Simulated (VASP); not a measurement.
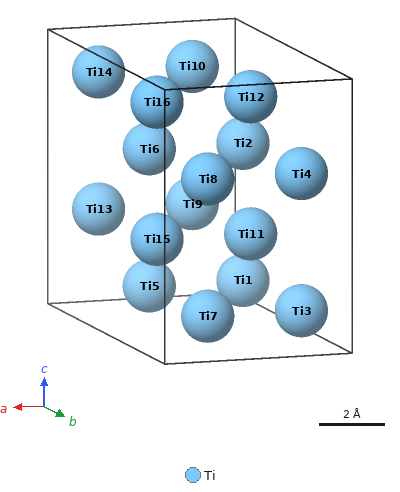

The structure (spheres-only view of the cell of the calculation, seen at an oblique angle; atoms are numbered from 1 in the order of the input).

**Core levels calculation, with input and output: Ti (part 1 of 3)**

Ti (P6₃/mmc, 16 atoms in the cell), computed with Kohn-Sham DFT of a periodic cell, r2SCAN, VASP PAW PBE potentials, recommended, no spin polarisation (VASP 6.6.1).

The structure derives from an entry of the Crystallography Open Database.

OSZICAR
```
N       E                     dE             d eps       ncg     rms          rms(c)
DAV:   1     0.270748964452E+04    0.27075E+04   -0.97585E+04  4886   0.217E+03
DAV:   2    -0.599396593448E+02   -0.27674E+04   -0.27190E+04  4830   0.703E+02
DAV:   3    -0.451650610460E+03   -0.39171E+03   -0.37362E+03  7006   0.231E+02
DAV:   4    -0.533110910550E+03   -0.81460E+02   -0.79586E+02  7012   0.834E+01
DAV:   5    -0.542748991492E+03   -0.96381E+01   -0.95576E+01  7612   0.239E+01    0.605E+01
DAV:   6    -0.568191291413E+03   -0.25442E+02   -0.19783E+03  5532   0.136E+02    0.413E+01
DAV:   7    -0.494414361931E+03    0.73777E+02   -0.12300E+02  6621   0.484E+01    0.370E+01
DAV:   8    -0.471969200017E+03    0.22445E+02   -0.72450E+01  6790   0.262E+01    0.230E+01
DAV:   9    -0.458194489294E+03    0.13775E+02   -0.31645E+01  6627   0.179E+01    0.143E+01
DAV:  10    -0.463322144743E+03   -0.51277E+01   -0.11300E+02  7124   0.250E+01    0.430E+01
DAV:  11    -0.450610049878E+03    0.12712E+02   -0.20281E+02  6393   0.306E+01    0.137E+01
DAV:  12    -0.450751830246E+03   -0.14178E+00   -0.14962E+01  6916   0.982E+00    0.137E+01
DAV:  13    -0.449710638619E+03    0.10412E+01   -0.25555E+00  6436   0.758E+00    0.111E+01
DAV:  14    -0.449140164724E+03    0.57047E+00   -0.15696E+00  6900   0.592E+00    0.790E+00
DAV:  15    -0.449129777125E+03    0.10388E-01   -0.23889E-01  6644   0.231E+00    0.720E+00
DAV:  16    -0.449097068991E+03    0.32708E-01   -0.27065E-02  7188   0.730E-01    0.704E+00
DAV:  17    -0.448811170229E+03    0.28590E+00   -0.17469E+00  7044   0.401E+00    0.222E+00
DAV:  18    -0.448984577441E+03   -0.17341E+00   -0.62577E-01  7316   0.267E+00    0.521E+00
DAV:  19    -0.449172589336E+03   -0.18801E+00   -0.12272E-01  7140   0.911E-01    0.740E+00
DAV:  20    -0.448857544393E+03    0.31504E+00   -0.55957E-01  6476   0.166E+00    0.288E+00
DAV:  21    -0.448815643677E+03    0.41901E-01   -0.17565E-01  6828   0.891E-01    0.760E-01
DAV:  22    -0.448840720045E+03   -0.25076E-01   -0.46841E-02  6436   0.671E-01    0.185E+00
DAV:  23    -0.448823586683E+03    0.17133E-01   -0.18599E-02  6372   0.369E-01    0.104E+00
DAV:  24    -0.448816582159E+03    0.70045E-02   -0.22139E-02  6596   0.315E-01    0.223E-01
DAV:  25    -0.448816732408E+03   -0.15025E-03   -0.12841E-03  6324   0.119E-01    0.245E-01
DAV:  26    -0.448816434546E+03    0.29786E-03   -0.17812E-03  6500   0.117E-01    0.507E-02
DAV:  27    -0.448816494226E+03   -0.59680E-04   -0.16886E-04  6636   0.509E-02    0.688E-02
DAV:  28    -0.448816483288E+03    0.10938E-04   -0.42264E-05  6396   0.271E-02    0.451E-02
DAV:  29    -0.448816471899E+03    0.11388E-04   -0.19799E-05  5516   0.130E-02    0.239E-02
DAV:  30    -0.448816470397E+03    0.15025E-05   -0.75945E-06  5236   0.714E-03    0.947E-03
DAV:  31    -0.448816469059E+03    0.13374E-05   -0.58241E-07  3572   0.410E-03    0.857E-03
DAV:  32    -0.448816469773E+03   -0.71392E-06   -0.29779E-07  3284   0.288E-03
   1 F= -.44881647E+03 E0= -.44881486E+03  d E =-.484365E-02
```

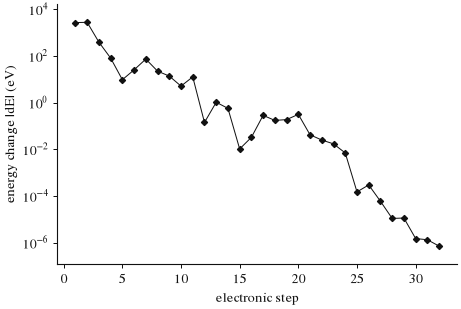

Convergence of the self-consistent field: energy change |dE| against the electronic step. It takes 32 electronic steps. The density is held fixed in the first few steps, and dE rises again when its update begins.

Parts of OUTCAR
```
PREC = Accurate
   ENCUT = 520
   EDIFF = 1E-6
   ISMEAR = 1
   LREAL = F
   LASPH = T
   NELM = 60
   ISIF = 2
   METAGGA = R2SCAN
   NELECT = 193.0

 ion  position               nearest neighbor table
   1  0.167  0.333  0.125-  11 2.89  12 2.89  13 2.89  14 2.89   9 2.89  10 2.89
   2  0.167  0.333  0.625-  11 2.89  12 2.89  13 2.89  14 2.89   9 2.89  10 2.89
   3  0.167  0.833  0.125-   9 2.89  10 2.89  15 2.89  16 2.89  11 2.89  12 2.89
   4  0.167  0.833  0.625-   9 2.89  10 2.89  15 2.89  16 2.89  11 2.89  12 2.89
   5  0.667  0.333  0.125-  15 2.89  16 2.89   9 2.89  10 2.89  13 2.89  14 2.89
   6  0.667  0.333  0.625-  15 2.89  16 2.89   9 2.89  10 2.89  13 2.89  14 2.89
   7  0.667  0.833  0.125-  11 2.89  12 2.89  13 2.89  14 2.89  15 2.89  16 2.89
   8  0.667  0.833  0.625-  11 2.89  12 2.89  13 2.89  14 2.89  15 2.89  16 2.89
   9  0.333  0.167  0.375-   5 2.89   6 2.89   3 2.89   4 2.89   1 2.89   2 2.89
  10  0.333  0.167  0.875-   5 2.89   6 2.89   3 2.89   4 2.89   1 2.89   2 2.89
  11  0.333  0.667  0.375-   1 2.89   2 2.89   7 2.89   8 2.89   3 2.89   4 2.89
  12  0.333  0.667  0.875-   1 2.89   2 2.89   7 2.89   8 2.89   3 2.89   4 2.89
  13  0.833  0.167  0.375-   1 2.89   2 2.89   7 2.89   8 2.89   5 2.89   6 2.89
  14  0.833  0.167  0.875-   1 2.89   2 2.89   7 2.89   8 2.89   5 2.89   6 2.89
  15  0.833  0.667  0.375-   5 2.89   6 2.89   3 2.89   4 2.89   7 2.89   8 2.89
  16  0.833  0.667  0.875-   5 2.89   6 2.89   3 2.89   4 2.89   7 2.89   8 2.89

  LATTYP: Found a hexagonal cell.
 ALAT       =     5.9000000000
 C/A-ratio  =     1.5864406780

  Lattice vectors:

 A1 = (   5.9000000000,   0.0000000000,   0.0000000000)
 A2 = (  -2.9500000000,   5.1095498820,   0.0000000000)
 A3 = (   0.0000000000,   0.0000000000,   9.3600000000)

Analysis of symmetry for initial positions (statically):
=====================================================================
 Subroutine PRICEL returns:
 Original cell was already a primitive cell.

 Routine SETGRP: Setting up the symmetry group for a
 hexagonal supercell.

 Subroutine GETGRP returns: Found 12 space group operations
 (whereof  2 operations were pure point group operations)
 out of a pool of 24 trial point group operations.

The static configuration has the point symmetry C_1h.
 The point group associated with its full space group is D_3h.

Analysis of symmetry for dynamics (positions and initial velocities):
=====================================================================
 Subroutine PRICEL returns:
 Original cell was already a primitive cell.

 Routine SETGRP: Setting up the symmetry group for a
 hexagonal supercell.

 Subroutine GETGRP returns: Found 12 space group operations
 (whereof  2 operations were pure point group operations)
 out of a pool of 24 trial point group operations.

The dynamic configuration has the point symmetry C_1h.
 The point group associated with its full space group is D_3h.

 Subroutine INISYM returns: Found 12 space group operations
 (whereof  2 operations are pure point group operations),
 and found     1 'primitive' translations

----------------------------------------------------------------------------------------

                                     Primitive cell

  volume of cell :     282.1698

  direct lattice vectors                    reciprocal lattice vectors
     5.900000000  0.000000000  0.000000000     0.169491525  0.097855978  0.000000000
    -2.950000000  5.109549882  0.000000000     0.000000000  0.195711956  0.000000000
     0.000000000  0.000000000  9.360000000     0.000000000  0.000000000  0.106837607

  length of vectors
     5.900000000  5.900000000  9.360000000     0.195711956  0.195711956  0.106837607

  position of ions in fractional coordinates (direct lattice)
     0.166666667  0.333333333  0.125000000
     0.166666667  0.333333333  0.625000000
     0.166666667  0.833333333  0.125000000
     0.166666667  0.833333333  0.625000000
     0.666666667  0.333333333  0.125000000
     0.666666667  0.333333333  0.625000000
     0.666666667  0.833333333  0.125000000
     0.666666667  0.833333333  0.625000000
     0.333333333  0.166666667  0.375000000
     0.333333333  0.166666667  0.875000000
     0.333333333  0.666666667  0.375000000
     0.333333333  0.666666667  0.875000000
     0.833333333  0.166666667  0.375000000
     0.833333333  0.166666667  0.875000000
     0.833333333  0.666666667  0.375000000
     0.833333333  0.666666667  0.875000000

  ion indices of the primitive-cell ions
   primitive index   ion index
                 1           1
                 2           2
                 3           3
                 4           4
                 5           5
                 6           6
                 7           7
                 8           8
                 9           9
                10          10
                11          11
                12          12
                13          13
                14          14
                15          15
                16          16

----------------------------------------------------------------------------------------

 KPOINTS: regular mesh

Automatic generation of k-mesh.
 Grid dimensions read from file:
 generate k-points for:    6    6    4

 Generating k-lattice:

  Cartesian coordinates                     Fractional coordinates (reciprocal lattice)
     0.028248588  0.016309330  0.000000000     0.166666667 -0.000000000  0.000000000
     0.000000000  0.032618659  0.000000000     0.000000000  0.166666667  0.000000000
     0.000000000  0.000000000  0.026709402     0.000000000  0.000000000  0.250000000

  Length of vectors
     0.032618659  0.032618659  0.026709402

  Shift w.r.t. Gamma in fractional coordinates (k-lattice)
     0.000000000  0.000000000  0.000000000

 Subroutine IBZKPT returns following result:
 ===========================================

 Found     21 irreducible k-points:

 Following reciprocal coordinates:
            Coordinates               Weight
  0.000000  0.000000  0.000000      1.000000
  0.166667 -0.000000  0.000000      6.000000
  0.333333 -0.000000  0.000000      6.000000
  0.500000 -0.000000  0.000000      3.000000
  0.166667  0.166667  0.000000      6.000000
  0.333333  0.166667  0.000000     12.000000
  0.333333  0.333333  0.000000      2.000000
  0.000000  0.000000  0.250000      2.000000
  0.166667 -0.000000  0.250000     12.000000
  0.333333 -0.000000  0.250000     12.000000
  0.500000 -0.000000  0.250000      6.000000
  0.166667  0.166667  0.250000     12.000000
  0.333333  0.166667  0.250000     24.000000
  0.333333  0.333333  0.250000      4.000000
  0.000000  0.000000  0.500000      1.000000
  0.166667 -0.000000  0.500000      6.000000
  0.333333 -0.000000  0.500000      6.000000
  0.500000 -0.000000  0.500000      3.000000
  0.166667  0.166667  0.500000      6.000000
  0.333333  0.166667  0.500000     12.000000
  0.333333  0.333333  0.500000      2.000000
   k-points           NKPTS =     21   k-points in BZ     NKDIM =     21   number of bands    NBANDS=    115
   number of dos      NEDOS =    301   number of ions     NIONS =     16
   total plane-waves  NPLWV = 161280
   dimension x,y,z NGX =    48 NGY =   48 NGZ =   70
   dimension x,y,z NGXF=    96 NGYF=   96 NGZF=  140
   ions per type =               1  15
   NGX,Y,Z   is equivalent  to a cutoff of  13.53, 13.53, 12.43 a.u.
   NGXF,Y,Z  is equivalent  to a cutoff of  27.05, 27.05, 24.87 a.u.
 SYSTEM =  unknown system
   PREC   = accura    normal or accurate (medium, high low for compatibility)
   ISTART =      0    job   : 0-new  1-cont  2-samecut
   ICHARG =      2    charge: 1-file 2-atom 10-const
   ISPIN  =      1    spin polarized calculation?
   LNONCOLLINEAR =      F non collinear calculations
   LSORBIT =      F    spin-orbit coupling
   LASPH  =      T    aspherical Exc in radial PAW
   ENCUT  =  520.0 eV  38.22 Ry    6.18 a.u.  10.97 10.97 17.40*2*pi/ulx,y,z
   NELM   =     60;   NELMIN=  2; NELMDL= -5     # of ELM steps
   EDIFF  = 0.1E-05   stopping-criterion for ELM
   LREAL  =      F    real-space projection
   EDIFFG = 0.1E-04   stopping-criterion for IOM
   NSW    =      0    number of steps for IOM
   IBRION =     -1    ionic relax: 0-MD 1-quasi-New 2-CG
   NFREE  =      0    steps in history (QN), initial steepest desc. (CG)
   ISIF   =      2    stress and relaxation
   ISYM   =      2    0-nonsym 1-usesym 2-fastsym
   POTIM  = 0.5000    time-step for ionic-motion
   TEBEG  =    0.0;   TEEND  =   0.0 temperature during run
   PSTRESS=    0.0 pullay stress
   NELECT =     193.0000    total number of electrons
   NUPDOWN=      -1.0000    fix difference up-down
   EMIN   =  10.00;   EMAX   =-10.00  energy-range for DOS
   EFERMI =   0.00;   METHOD = LEGACY
   ISMEAR =     1;   SIGMA  =   0.10  broadening in eV -4-tet -1-fermi 0-gaus
   EFERMI_NEDOS =   21; number of points for ismear=-14 and -15
   IALGO  =     38    algorithm
   IMIX   =      4    mixing-type and parameters
     AMIX     =   0.40;   BMIX     =  1.00
     AMIX_MAG =   1.60;   BMIX_MAG =  1.00
  volume/ion in A,a.u.               =      17.64       119.01
  Fermi-wavevector in a.u.,A,eV,Ry     =   1.442416  2.725770 28.307778  2.080563
  Thomas-Fermi vector in A             =   2.560938
   LORBIT       =      0    0 simple, 1 ext, 2 COOP (PROOUT), +10 PAW based schemes
   METAGGA = R2SCAN    functional components
   LHFCALC =     F    Hartree Fock is set to
   AEXX    =    0.0000 exact exchange contribution
   IVDW    =     0    specifies the selected vdW correction
   LEPSILON=     F    determine dielectric tensor
   LRPA    =     F    only Hartree local field effects (RPA)
 non-spin polarized calculation
 Methfessel and Paxton  Order N= 1 SIGMA  =   0.10
  energy-cutoff  :      520.00
  volume of cell :      282.17
 maximum number of plane-waves:      7618
 NGX is ok and might be reduce to    48
   NGX = 21   NGY = 21   NGZ = 35

 number of electron     193.0000007 magnetization

 Free energy of the ion-electron system (eV)
  ---------------------------------------------------
  ext. energy  EPLUGINS =         0.00000000
  ---------------------------------------------------
  free energy    TOTEN  =      -448.81646977 eV

  energy without entropy =     -448.81162612  energy(sigma->0) =     -448.81485522

 the core state eigenenergies are
   1-  1s  -4972.3450  2s   -572.7361  2p   -485.6311
   2-  1s  -4900.5689  2s   -537.6616  2p   -445.5738
   3-  1s  -4900.6651  2s   -537.7474  2p   -445.6606
   4-  1s  -4900.6132  2s   -537.7109  2p   -445.6227
   5-  1s  -4900.6651  2s   -537.7474  2p   -445.6606
   6-  1s  -4900.6132  2s   -537.7109  2p   -445.6227
   7-  1s  -4900.6651  2s   -537.7473  2p   -445.6606
   8-  1s  -4900.6132  2s   -537.7109  2p   -445.6227
   9-  1s  -4900.6457  2s   -537.7404  2p   -445.6526
  10-  1s  -4900.6457  2s   -537.7404  2p   -445.6526
  11-  1s  -4900.6457  2s   -537.7404  2p   -445.6526
  12-  1s  -4900.6457  2s   -537.7404  2p   -445.6526
  13-  1s  -4900.6457  2s   -537.7404  2p   -445.6526
  14-  1s  -4900.6457  2s   -537.7404  2p   -445.6526
  15-  1s  -4900.6049  2s   -537.6926  2p   -445.6053
  16-  1s  -4900.6049  2s   -537.6926  2p   -445.6053

 E-fermi :   8.1765     XC(G=0): -12.3154     alpha+bet :-16.0084

 val. band max:        8.1728239041   @ k =   0.3333  -0.0000   0.2500
 cond. band min:       8.1790460658   @ k =   0.3333   0.1667   0.5000
 fundamental gap:      0.0062221617
 Fermi energy:         8.1765147554
```

Timing: the VASP run behind this (16 atoms in its input) needed 23 min (wall time) on 4 MPI ranks of AMD EPYC 9R45 (Zen 5). The command was `mpirun -np 4 vasp_std > vasp.out`. The host was shared with other jobs.
